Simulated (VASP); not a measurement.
# HfS2: band edges, masses and strain, part 8 of 10

Wanted: where the band edges of HfS2 lie, how heavy the carriers are and how strain moves the gap. The start is a computed cell from the Materials Project.

VASP 6.6.1, plane waves and PAW; the level of theory is named at each step.

So far. Step 12 (Bands of the strained cell, strain hydrostatic 0.5 %): The run ends at a pressure of 0.02 GPa. Step 14 (Bands of the strained cell, strain along x -0.5 %): The run ends at a pressure of 0.88 GPa, with forces up to 6.6e-4 eV/Å.

**16. Bands of the strained cell, strain along x 0.5 %**

Level of this step: PBE; plane waves and PAW (Hf_pv, S) (VASP).

Contents of INCAR:

```
SYSTEM = HfS2
PREC = Accurate
ENCUT = 400
EDIFF = 1E-06
NELM = 100
ISMEAR = 0
SIGMA = 0.02
LREAL = .FALSE.
ALGO = Normal
GGA = PE
NBANDS = 24
LASPH = .TRUE.
LORBIT = 11
LWAVE = .FALSE.
LCHARG = .FALSE.
KPAR = 4
ISIF = 2
```

Contents of POSCAR:

```
HfS2
1.0
    3.6578623200      0.0000000000      0.0000000000
   -1.8289311600      3.1520420000      0.0000000000
    0.0000000000      0.0000000000      6.0555620000
Hf S
1 2
Direct
    0.0000000000      0.0000000000      0.0000000000
    0.6662968399      0.3325926797      0.7625660691
    0.3337031601      0.6674073203      0.2374339309
```

Contents of KPOINTS:

```
Automatic mesh
0
Gamma
8 8 6
0 0 0
```

Contents of KPOINTS_OPT:

```
Line mode
16
Line-mode
Reciprocal
  0.00000000   0.00000000   0.00000000 GAMMA
  0.66833745  -0.33416872   0.00000000 X

  0.66833745  -0.33416872   0.00000000 X
  0.50000000   0.00000000   0.00000000 S

  0.50000000   0.00000000   0.00000000 S
  0.50000000   0.00000000   0.50000000 R

  0.50000000   0.00000000   0.50000000 R
  0.66833745  -0.33416872   0.50000000 A

  0.66833745  -0.33416872   0.50000000 A
  0.00000000   0.00000000   0.50000000 Z

  0.00000000   0.00000000   0.50000000 Z
  0.00000000   0.00000000   0.00000000 GAMMA

  0.00000000   0.00000000   0.00000000 GAMMA
  0.00000000   0.50000000   0.00000000 Y

  0.00000000   0.50000000   0.00000000 Y
  0.33166255   0.33416872   0.00000000 X1

  0.33166255   0.33416872   0.00000000 X1
  0.33166255   0.33416872   0.50000000 A1

  0.33166255   0.33416872   0.50000000 A1
  0.00000000   0.50000000   0.50000000 T

  0.00000000   0.50000000   0.50000000 T
  0.00000000   0.50000000   0.00000000 Y

  0.00000000   0.00000000   0.50000000 Z
  0.00000000   0.50000000   0.50000000 T
```

The projector-augmented-wave data sets are Hf_pv and S (PBE family, release 64).

Launch:

```
$ mpirun -np 4 vasp_std
```

What it wrote:

```text
[... set-up lines as in an earlier step ...]
 entering main loop
       N       E                     dE             d eps       ncg     rms          rms(c)
DAV:   1     0.787550309415E+02    0.78755E+02   -0.89344E+03  5496   0.659E+02
DAV:   2    -0.198917130362E+02   -0.98647E+02   -0.94444E+02  6936   0.178E+02
DAV:   3    -0.247102297778E+02   -0.48185E+01   -0.47970E+01  7280   0.335E+01
DAV:   4    -0.247685241184E+02   -0.58294E-01   -0.58286E-01  6720   0.437E+00
[...]
DAV:  12    -0.229104749287E+02   -0.10108E-04   -0.25369E-05  6776   0.233E-02    0.188E-02
DAV:  13    -0.229104783316E+02   -0.34029E-05   -0.56165E-06  7136   0.100E-02    0.575E-03
DAV:  14    -0.229104786993E+02   -0.36770E-06   -0.58960E-07  6024   0.373E-03
   1 F= -.22910479E+02 E0= -.22910479E+02  d E =-.110342E-25
 Start KPOINTS_OPT (optional k-point list driver)
k-point batch [1-114\192]
       N       E                     dE             ncg
DAV:   1    -0.110763942271E+05   -0.64943E+05     5480
DAV:   2    -0.218814741758E+05   -0.10805E+05     7056
DAV:   3    -0.223963113475E+05   -0.51484E+03     7152
DAV:   4    -0.224027794469E+05   -0.64681E+01     6824
DAV:   5    -0.224029015105E+05   -0.12206E+00     7464
DAV:   6    -0.224029045800E+05   -0.30695E-02     7088
DAV:   7    -0.224029046713E+05   -0.91338E-04     7432
DAV:   8    -0.224029046739E+05   -0.26038E-05     4944
DAV:   9    -0.224029046743E+05   -0.43441E-06     5336
k-point batch [115-192\192]
       N       E                     dE             ncg
DAV:   1     0.647321379222E+03   -0.57347E+05     3800
DAV:   2    -0.667855176783E+04   -0.73259E+04     4776
DAV:   3    -0.701565045708E+04   -0.33710E+03     4992
DAV:   4    -0.701984158261E+04   -0.41911E+01     4496
DAV:   5    -0.701992170336E+04   -0.80121E-01     5208
DAV:   6    -0.701992365924E+04   -0.19559E-02     4600
DAV:   7    -0.701992371717E+04   -0.57933E-04     5136
DAV:   8    -0.701992371876E+04   -0.15898E-05     3280
DAV:   9    -0.701992371904E+04   -0.27469E-06     3672
```

It took 62 s on 4 MPI ranks of Intel Xeon Platinum 8488C (Sapphire Rapids), shared host; peak memory 1.2 GiB; 4 min of CPU time.

From OUTCAR (step 16):

```text
  Total       -0.1143004      0.1191135      0.4309430      0.0000000      0.0006726      0.0000000
  in kB       -2.6229174      2.7333649      9.8890965      0.0000000      0.0154348      0.0000000
  external PRESSURE =       3.3331813 kB  Pullay stress =       0.0000000 kB

 POSITION                                       TOTAL-FORCE (eV/Angst)
 -----------------------------------------------------------------------------------
      0.00000      0.00000      0.00000         0.000000     -0.000000      0.000000
      1.82893      1.04835      4.61777         0.000000      0.000698     -0.000585
     -0.00000      2.10370      1.43780        -0.000000     -0.000698      0.000585
 -----------------------------------------------------------------------------------
    total drift:                               -0.000000     -0.000000     -0.000000

  FREE ENERGIE OF THE ION-ELECTRON SYSTEM (eV)
  ---------------------------------------------------
  free  energy   TOTEN  =       -22.9104786993 eV

  energy  without entropy=      -22.9104786993  energy(sigma->0) =      -22.91047870

[... 2 parts as in an earlier step ...]

[... 1 further part left out ...]
[key lines of the parts left out:]
E-fermi :   2.9728
```

The run ends at a pressure of 0.33 GPa, with forces up to 9.1e-4 eV/Å.

**17. Strained cell, atoms relaxed**

INCAR, as its differences from that of step 16:

```diff
@@ -10,3 +10,3 @@
 GGA = PE
-NBANDS = 24
+NBANDS = 17
 LASPH = .TRUE.
@@ -16,2 +16,5 @@
 KPAR = 4
+IBRION = 2
+NSW = 30
 ISIF = 2
+EDIFFG = -0.003
```

Contents of POSCAR:

```
HfS2
1.0
    3.6396640000      0.0000000000      0.0000000000
   -1.8198320000      3.1362817900      0.0000000000
    0.0000000000      0.0000000000      6.0555620000
Hf S
1 2
Direct
    0.0000000000      0.0000000000      0.0000000000
    0.6666670000      0.3333330000      0.7618284402
    0.3333330000      0.6666670000      0.2381715598
```

KPOINTS is that of step 16.

Launch:

```
$ mpirun -np 4 vasp_std
```

What it wrote:

```text
[... set-up lines as in an earlier step ...]
 entering main loop
       N       E                     dE             d eps       ncg     rms          rms(c)
DAV:   1     0.795047245867E+02    0.79505E+02   -0.95084E+03  3916   0.929E+02
DAV:   2    -0.202293957461E+02   -0.99734E+02   -0.97294E+02  5147   0.217E+02
DAV:   3    -0.246789029049E+02   -0.44495E+01   -0.44381E+01  5245   0.420E+01
DAV:   4    -0.247321671885E+02   -0.53264E-01   -0.53237E-01  5468   0.534E+00
[...]
DAV:  12    -0.229083025034E+02    0.17420E-06   -0.28863E-05  4939   0.293E-02    0.293E-02
DAV:  13    -0.229083053822E+02   -0.28788E-05   -0.66841E-06  4832   0.148E-02    0.963E-03
DAV:  14    -0.229083056265E+02   -0.24428E-06   -0.80763E-07  4013   0.576E-03
   1 F= -.22908306E+02 E0= -.22908306E+02  d E =-.229083E+02
[... from here on, the cycles between the ionic steps are left out ...]
   2 F= -.22908474E+02 E0= -.22908474E+02  d E =-.167941E-03
   3 F= -.22908511E+02 E0= -.22908511E+02  d E =-.205267E-03
   4 F= -.22908511E+02 E0= -.22908511E+02  d E =-.205169E-03
   5 F= -.22908514E+02 E0= -.22908514E+02  d E =-.346735E-05
   6 F= -.22908516E+02 E0= -.22908516E+02  d E =-.505076E-05
[...]
reached required accuracy - stopping structural energy minimisation
```

It took 59 s on 4 MPI ranks; peak memory 0.88 GiB; 3.8 min of CPU time.

OUTCAR, selected parts (step 17):

```text
  Total        0.2271154      0.4681651      0.4458385      0.0000000      0.0035959      0.0000000
  in kB        5.2641257     10.8512262     10.3337343      0.0000000      0.0833476      0.0000000
  external PRESSURE =       8.8163620 kB  Pullay stress =       0.0000000 kB

 POSITION                                       TOTAL-FORCE (eV/Angst)
 -----------------------------------------------------------------------------------
      0.00000      0.00000      0.00000        -0.000000      0.000000      0.000000
      1.81983      1.04304      4.60954        -0.000000      0.000412      0.000096
     -0.00000      2.09324      1.44602         0.000000     -0.000412     -0.000096
 -----------------------------------------------------------------------------------
    total drift:                                0.000000     -0.000000     -0.000000

  FREE ENERGIE OF THE ION-ELECTRON SYSTEM (eV)
  ---------------------------------------------------
  free  energy   TOTEN  =       -22.9085158461 eV

  energy  without entropy=      -22.9085158461  energy(sigma->0) =      -22.90851585

[... 2 parts as in an earlier step ...]

[... 2 further parts left out ...]
[key lines of the parts left out:]
E-fermi :   3.0854
```

**18. Bands of the strained cell**

INCAR, as its differences from that of step 17:

```diff
@@ -10,3 +10,3 @@
 GGA = PE
-NBANDS = 17
+NBANDS = 24
 LASPH = .TRUE.
@@ -16,5 +16,2 @@
 KPAR = 4
-IBRION = 2
-NSW = 30
 ISIF = 2
-EDIFFG = -0.003
```

Contents of POSCAR:

```
HfS2
1.0
    3.6396640000      0.0000000000      0.0000000000
   -1.8198320000      3.1362817900      0.0000000000
    0.0000000000      0.0000000000      6.0555620000
Hf S
1 2
Direct
    0.0000000000      0.0000000000      0.0000000000
    0.6662866025      0.3325722050      0.7612082595
    0.3337133975      0.6674277950      0.2387917405
```

KPOINTS is that of step 17.

Contents of KPOINTS_OPT:

```
Line mode
16
Line-mode
Reciprocal
  0.00000000   0.00000000   0.00000000 GAMMA
  0.66834586  -0.33417293   0.00000000 X

  0.66834586  -0.33417293   0.00000000 X
  0.50000000   0.00000000   0.00000000 S

  0.50000000   0.00000000   0.00000000 S
  0.50000000   0.00000000   0.50000000 R

  0.50000000   0.00000000   0.50000000 R
  0.66834586  -0.33417293   0.50000000 A

  0.66834586  -0.33417293   0.50000000 A
  0.00000000   0.00000000   0.50000000 Z

  0.00000000   0.00000000   0.50000000 Z
  0.00000000   0.00000000   0.00000000 GAMMA

  0.00000000   0.00000000   0.00000000 GAMMA
  0.00000000   0.50000000   0.00000000 Y

  0.00000000   0.50000000   0.00000000 Y
  0.33165414   0.33417293   0.00000000 X1

  0.33165414   0.33417293   0.00000000 X1
  0.33165414   0.33417293   0.50000000 A1

  0.33165414   0.33417293   0.50000000 A1
  0.00000000   0.50000000   0.50000000 T

  0.00000000   0.50000000   0.50000000 T
  0.00000000   0.50000000   0.00000000 Y

  0.00000000   0.00000000   0.50000000 Z
  0.00000000   0.50000000   0.50000000 T
```

Launch:

```
$ mpirun -np 4 vasp_std
```

What it wrote:

```text
[... set-up lines as in an earlier step ...]
 entering main loop
       N       E                     dE             d eps       ncg     rms          rms(c)
DAV:   1     0.797532133494E+02    0.79753E+02   -0.89396E+03  5488   0.661E+02
DAV:   2    -0.198818942061E+02   -0.99635E+02   -0.95357E+02  6792   0.180E+02
DAV:   3    -0.246780567912E+02   -0.47962E+01   -0.47750E+01  7336   0.337E+01
DAV:   4    -0.247351827518E+02   -0.57126E-01   -0.57118E-01  6568   0.434E+00
[...]
DAV:  12    -0.229085120808E+02   -0.86823E-05   -0.26144E-05  6792   0.237E-02    0.187E-02
DAV:  13    -0.229085153496E+02   -0.32688E-05   -0.58007E-06  7104   0.101E-02    0.548E-03
DAV:  14    -0.229085157409E+02   -0.39128E-06   -0.61663E-07  6032   0.375E-03
   1 F= -.22908516E+02 E0= -.22908516E+02  d E =-.541921E-22
 Start KPOINTS_OPT (optional k-point list driver)
k-point batch [1-114\192]
       N       E                     dE             ncg
DAV:   1    -0.107856902497E+05   -0.64183E+05     5480
DAV:   2    -0.216738836151E+05   -0.10888E+05     6904
DAV:   3    -0.221896671088E+05   -0.51578E+03     7192
DAV:   4    -0.221960881491E+05   -0.64210E+01     6664
DAV:   5    -0.221962089030E+05   -0.12075E+00     7480
DAV:   6    -0.221962119424E+05   -0.30394E-02     6920
DAV:   7    -0.221962120327E+05   -0.90348E-04     7520
DAV:   8    -0.221962120352E+05   -0.25080E-05     4704
DAV:   9    -0.221962120357E+05   -0.43861E-06     5352
k-point batch [115-192\192]
       N       E                     dE             ncg
DAV:   1     0.111719465576E+04   -0.57254E+05     3784
DAV:   2    -0.624390987338E+04   -0.73611E+04     4856
DAV:   3    -0.658184922282E+04   -0.33794E+03     4952
DAV:   4    -0.658600629234E+04   -0.41571E+01     4592
DAV:   5    -0.658608550139E+04   -0.79209E-01     5136
DAV:   6    -0.658608746544E+04   -0.19640E-02     4784
DAV:   7    -0.658608752319E+04   -0.57754E-04     5136
DAV:   8    -0.658608752477E+04   -0.15787E-05     3208
DAV:   9    -0.658608752504E+04   -0.27223E-06     3640
```

The job ended after 66 s (4 MPI ranks; peak memory 1.2 GiB).

Parts of OUTCAR (step 18):

```text
  Total        0.2297542      0.4666486      0.4479838      0.0000000      0.0010662      0.0000000
  in kB        5.3252883     10.8160750     10.3834587      0.0000000      0.0247131      0.0000000
  external PRESSURE =       8.8416074 kB  Pullay stress =       0.0000000 kB

 POSITION                                       TOTAL-FORCE (eV/Angst)
 -----------------------------------------------------------------------------------
      0.00000      0.00000      0.00000         0.000000      0.000000      0.000000
      1.81983      1.04304      4.60954        -0.000000      0.000624      0.000016
     -0.00000      2.09324      1.44602         0.000000     -0.000624     -0.000016
 -----------------------------------------------------------------------------------
    total drift:                                0.000000      0.000000     -0.000000

  FREE ENERGIE OF THE ION-ELECTRON SYSTEM (eV)
  ---------------------------------------------------
  free  energy   TOTEN  =       -22.9085157409 eV

  energy  without entropy=      -22.9085157409  energy(sigma->0) =      -22.90851574

[... 2 parts as in an earlier step ...]

[... 1 further part left out ...]
[key lines of the parts left out:]
E-fermi :   3.0416
```

Electronic bands along the path, in eV, zero at the valence-band top; v1 is the highest filled band, c1 the lowest empty one:

| point | v4 | v3 | v2 | v1 | c1 | c2 | c3 | c4 |
| --- | --- | --- | --- | --- | --- | --- | --- | --- |
| Γ | -2.65 | -0.06 | -0.03 | 0.00 | 2.03 | 2.07 | 2.65 | 5.52 |
| X | -3.42 | -2.06 | -2.03 | -1.62 | 2.68 | 3.73 | 3.76 | 5.71 |
| S | -2.40 | -2.38 | -1.78 | -1.19 | 1.29 | 4.09 | 4.17 | 6.32 |
| R | -2.49 | -2.29 | -1.00 | -0.91 | 1.14 | 4.08 | 4.19 | 5.85 |
| A | -3.57 | -2.04 | -1.78 | -1.76 | 2.84 | 3.42 | 3.44 | 6.25 |
| Z | -2.63 | -1.64 | -0.12 | -0.10 | 2.00 | 2.04 | 2.93 | 5.84 |
| Γ | -2.65 | -0.06 | -0.03 | 0.00 | 2.03 | 2.07 | 2.65 | 5.52 |
| Y | -2.41 | -2.41 | -1.76 | -1.23 | 1.29 | 4.12 | 4.17 | 6.33 |
| X1 | -3.42 | -2.06 | -2.03 | -1.62 | 2.68 | 3.73 | 3.76 | 5.71 |
| A1 | -3.57 | -2.04 | -1.78 | -1.76 | 2.84 | 3.42 | 3.44 | 6.25 |
| T | -2.53 | -2.29 | -1.04 | -0.90 | 1.15 | 4.11 | 4.20 | 5.83 |
| Y | -2.41 | -2.41 | -1.76 | -1.23 | 1.29 | 4.12 | 4.17 | 6.33 |
| jump to Z | -2.63 | -1.64 | -0.12 | -0.10 | 2.00 | 2.04 | 2.93 | 5.84 |
| T | -2.53 | -2.29 | -1.04 | -0.90 | 1.15 | 4.11 | 4.20 | 5.83 |

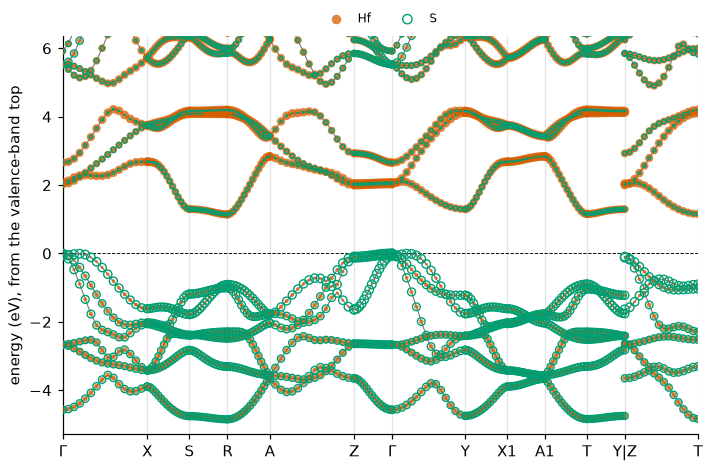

Electronic bands along the path; dots are coloured as in the legend, and their area grows with the weight.

For the least gap on mesh and path, step 8 gave 1.17 eV; this run, with strain along y -0.5 %, gives 1.14 eV.

**19. Strained cell, atoms relaxed**

INCAR, as its differences from that of step 18:

```diff
@@ -10,3 +10,3 @@
 GGA = PE
-NBANDS = 24
+NBANDS = 17
 LASPH = .TRUE.
@@ -16,2 +16,5 @@
 KPAR = 4
+IBRION = 2
+NSW = 30
 ISIF = 2
+EDIFFG = -0.003
```

Contents of POSCAR:

```
HfS2
1.0
    3.6396640000      0.0000000000      0.0000000000
   -1.8198320000      3.1678022100      0.0000000000
    0.0000000000      0.0000000000      6.0555620000
Hf S
1 2
Direct
    0.0000000000      0.0000000000      0.0000000000
    0.6666670000      0.3333330000      0.7618284402
    0.3333330000      0.6666670000      0.2381715598
```

KPOINTS is that of step 18.

Launch:

```
$ mpirun -np 4 vasp_std
```

What it wrote:

```text
[... set-up lines as in an earlier step ...]
 entering main loop
       N       E                     dE             d eps       ncg     rms          rms(c)
DAV:   1     0.779118865590E+02    0.77912E+02   -0.95646E+03  3940   0.929E+02
DAV:   2    -0.202442373616E+02   -0.98156E+02   -0.95819E+02  5060   0.216E+02
DAV:   3    -0.247160314171E+02   -0.44718E+01   -0.44598E+01  5256   0.419E+01
DAV:   4    -0.247714961074E+02   -0.55465E-01   -0.55433E-01  5392   0.541E+00
[...]
DAV:  12    -0.229101989245E+02   -0.19134E-05   -0.24910E-05  4981   0.271E-02    0.288E-02
DAV:  13    -0.229102017043E+02   -0.27798E-05   -0.68123E-06  4711   0.146E-02    0.880E-03
DAV:  14    -0.229102019310E+02   -0.22665E-06   -0.87039E-07  4022   0.599E-03
   1 F= -.22910202E+02 E0= -.22910202E+02  d E =-.229102E+02
[... from here on, the cycles between the ionic steps are left out ...]
   2 F= -.22910418E+02 E0= -.22910418E+02  d E =-.215893E-03
   3 F= -.22910469E+02 E0= -.22910469E+02  d E =-.267293E-03
   4 F= -.22910472E+02 E0= -.22910472E+02  d E =-.270291E-03
   5 F= -.22910472E+02 E0= -.22910472E+02  d E =-.270426E-03
   6 F= -.22910476E+02 E0= -.22910476E+02  d E =-.359366E-05
   7 F= -.22910477E+02 E0= -.22910477E+02  d E =-.504673E-05
[...]
reached required accuracy - stopping structural energy minimisation
```

It took 63 s on 4 MPI ranks; peak memory 0.9 GiB.

OUTCAR, selected parts (step 19):

```text
  Total        0.1211923     -0.1187530      0.4284177      0.0000000     -0.0032931      0.0000000
  in kB        2.7810684     -2.7250934      9.8311470      0.0000000     -0.0755683      0.0000000
  external PRESSURE =       3.2957073 kB  Pullay stress =       0.0000000 kB

 POSITION                                       TOTAL-FORCE (eV/Angst)
 -----------------------------------------------------------------------------------
      0.00000      0.00000      0.00000        -0.000000      0.000000      0.000000
      1.81983      1.05825      4.61777         0.000000     -0.000472     -0.000541
     -0.00000      2.10955      1.43780        -0.000000      0.000472      0.000541
 -----------------------------------------------------------------------------------
    total drift:                                0.000000     -0.000000      0.000000

  FREE ENERGIE OF THE ION-ELECTRON SYSTEM (eV)
  ---------------------------------------------------
  free  energy   TOTEN  =       -22.9104774041 eV

  energy  without entropy=      -22.9104774041  energy(sigma->0) =      -22.91047740

[... 2 parts as in an earlier step ...]

[... 2 further parts left out ...]
[key lines of the parts left out:]
E-fermi :   2.9733
```

(Continued in part 9 of 10.)

[Lines on the potential files, build, host, timing and source positions are cut from VASP's logs without a mark.]

[Logs are printed without paths, hosts, clocks, repeated set-up lines and the standing remarks that a program may print on its own settings, such as how far it seeks lower states.]

[Hosts, paths, dates, database ids (printed as entryN), source tags and the programs' standing remarks are cut or masked in the printed files.]

[In band tables of VASP the shares of atoms and orbitals are scaled to a sum of 1 inside the atoms' spheres.]
